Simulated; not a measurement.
# LuSb: phonon dispersion

LuSb in the cubic space group Fm3̄m, a = 5.997 Å. The phonons were computed with PBEsol by linear response on a 4 × 4 × 4 mesh of wavevectors (a plane-wave cutoff of 420 eV and 12 × 12 × 12 k-points), at the computed lattice constants. The density of states is smoothed a little.

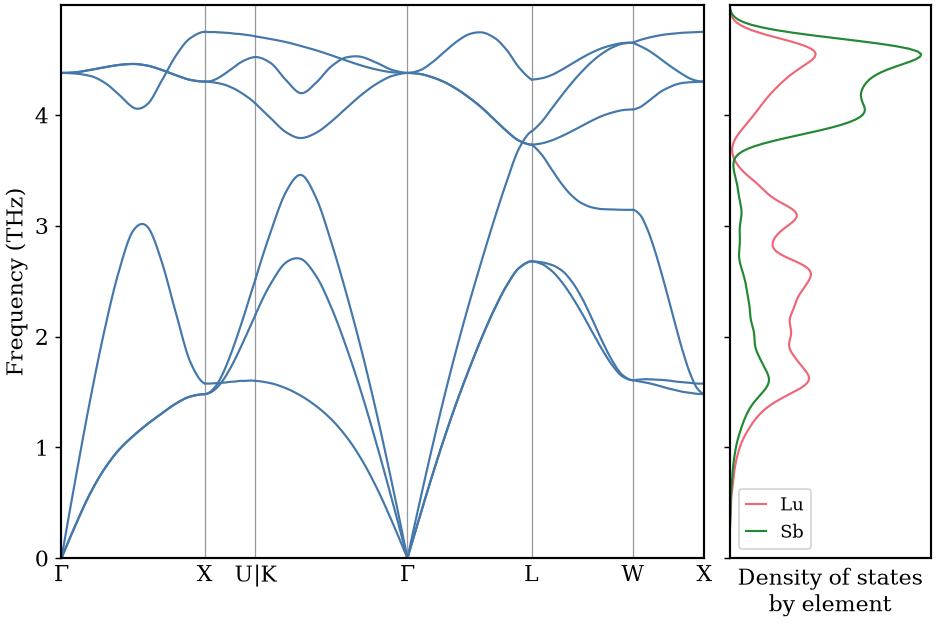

With two atoms in the primitive cell there are six branches, three of them acoustic. On the lines shown the spectrum ends at 4.75 THz, at X. The slopes of the acoustic branches next to Γ give speeds of sound towards X of 1.8 km/s for the two transverse waves and 4.4 km/s for the longitudinal one. With these modes the heat capacity at 300 K is 97 % of the Dulong–Petit value. The zero-point energy comes to 20.2 meV per atom.

Cost of the run (DFPT phonons, PBEsol, LuSb, 2 atoms, k-mesh 12×12×12, cutoff 420 eV, q-mesh 4×4×4): 9.7 min of wall time on 4 threads of Arm Neoverse V1, shared host.
